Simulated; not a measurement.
# Static equation of state of LaC2 with scattered vacancies (105 atoms)

The cell holds 105 atoms: 35 La and 70 C. Cell: a = 11.943 Å, b = 11.953 Å, c = 13.102 Å, α = 88.8°, β = 91.9°, γ = 89.5°. It derives from LaC2 (I4/mmm, COD entry), repeated 3×3×2. The starting structure: I4/mmm (COD entry) LaC2 (cell 3.934, 3.934, 6.572, 90, 90, 90), 3 x 3 x 2 conventional cells, 1 La, 2 C removed at random; not relaxed, displaced by a Gaussian of 0.02 Å.

Calculated with an electronic-structure code: Kohn-Sham DFT, PBE, PAW (set soft_2), plane waves; cutoff 420 eV, Γ point, fermi-dirac smearing of 0.025 eV, spin polarised, started with 20 parallel moments, ending at 0.0 μB in the cell. Cell and atoms were relaxed first, to V0 = 17.799 Å³ an atom at a residual P0 = 0.006 GPa. The cell was then scaled evenly, and the atoms were relaxed at each volume.

| volume (Å³/atom) | pressure (GPa) |
| --- | --- |
| 16.019 | 10.89 |
| 16.731 | ? |
| 17.265 | 2.808 |
| 18.333 | -2.310 |
| 18.867 | -4.269 |

Task: Fit the third-order Birch–Murnaghan equation to the rows given and interpolate to the withheld row.

**Working.**

Take the Eulerian strain f = ½[(V0/V)^(2/3) − 1] and the normalised pressure F = (P − P0) / [3f(1 + 2f)^(5/2)]. The third-order Birch–Murnaghan equation is then the line F = B0 + (3/2)B0(B′ − 4) f, so u = f and v = F.

| u = f | v = F (GPa) |
| --- | --- |
| 0.0363831 | 83.6882 |
| 0.0102570 | 86.5439 |
| -0.00975641 | 83.1380 |
| -0.0190505 | 82.4449 |

With n = 4: mean u = 0.00445830, mean v = 83.9538, Σ(u − ū)² = 0.0018075, Σ(u − ū)(v − v̄) = 0.053606. Slope b = 0.053606 / 0.0018075 = 29.657; intercept a = v̄ − b ū = 83.822.

So B0 = a = 83.8 GPa and B′ = 4 + 2b/(3a) = 4.24. At the withheld volume f = 0.02106, F = a + b f = 84.45 GPa, and P = P0 + 3f(1 + 2f)^(5/2) F.

Prediction at 16.731: 5.920 GPa. The run gave 6.034 GPa, so the fit is low by 0.11 GPa (1.9 % of the value).

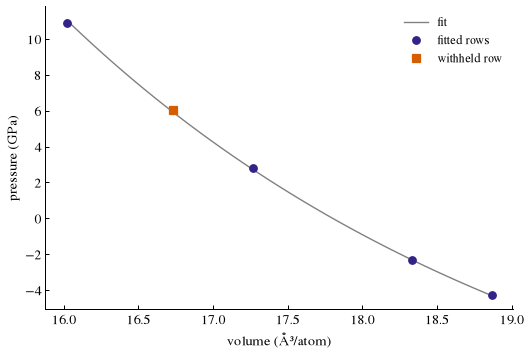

The fit, the rows that it rests on and the withheld row.

Among the rows given, the largest miss of the fit is at 16.019, by 0.16 GPa (1.0 % of the range of the table).

Limits: Static cells at zero temperature; the cell shape is held. The program notes that the SCF threshold of these relaxations is loose for the stress. Only the Γ point is sampled, in a cell whose shortest periodic width is 12 Å, which is coarse for a cell with partly filled levels.

Wall times in the study that this comes from, which may hold more runs than are used here (PBE, spin-polarised, LaC2, 105 atoms, k-mesh 1×1×1, cutoff 420 eV), all on 4 threads of AMD EPYC 9R45 (Zen 5), shared host:

| run | runs | wall time |
| --- | --- | --- |
| SCF and DOS | 1 | 47 s |
| relaxation of atoms | 5 | 89 s to 5.2 min each |

[Hosts, paths, dates, database ids (printed as entryN), source tags and the programs' standing remarks are cut or masked in the printed files.]
